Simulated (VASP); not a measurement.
# Band structure of WSe₂, by element

WSe₂ (space group P6₃/mmc, No. 194), with a = 3.298 Å and c = 13.077 Å. Calculated in VASP with the rev-vdW-DF2 functional (8 × 8 × 2 k-points). The size of the dots shows how much of each state lies on each element, as shares of the weight projected on atoms.

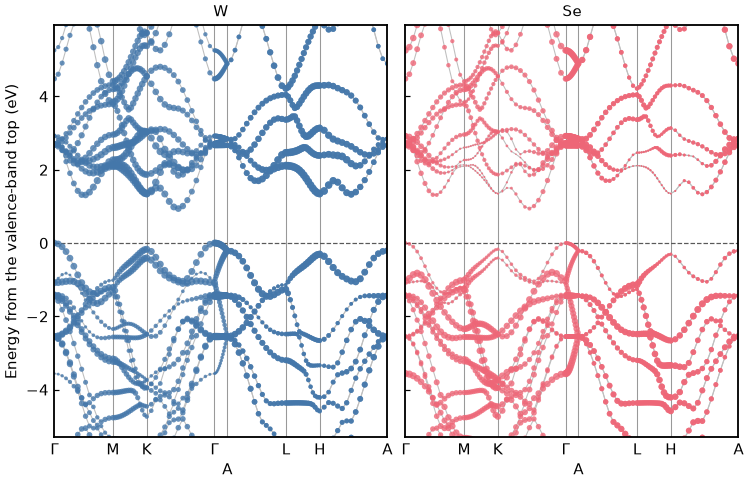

At the valence-band top, at Γ, 76 % of the weight lies on W and 24 % on Se. At the conduction-band bottom, between K and Γ (about 47 % of the way from K), 74 % of the weight lies on W and 26 % on Se. On the lines shown, the highest filled state is at Γ, the lowest empty one between K and Γ (about 47 % of the way from K). That makes an indirect gap of 0.94 eV. Vertical transitions start at 1.52 eV, at K. The run leaves out spin–orbit coupling, which for W splits and shifts bands noticeably.

Measured cost: 1.7 min on 4 MPI ranks of AMD EPYC 9R14 (Zen 4), shared host (VASP, SCF and bands, rev-vdW-DF2, WSe2, 6 atoms, k-mesh 8×8×2, cutoff 400 eV).
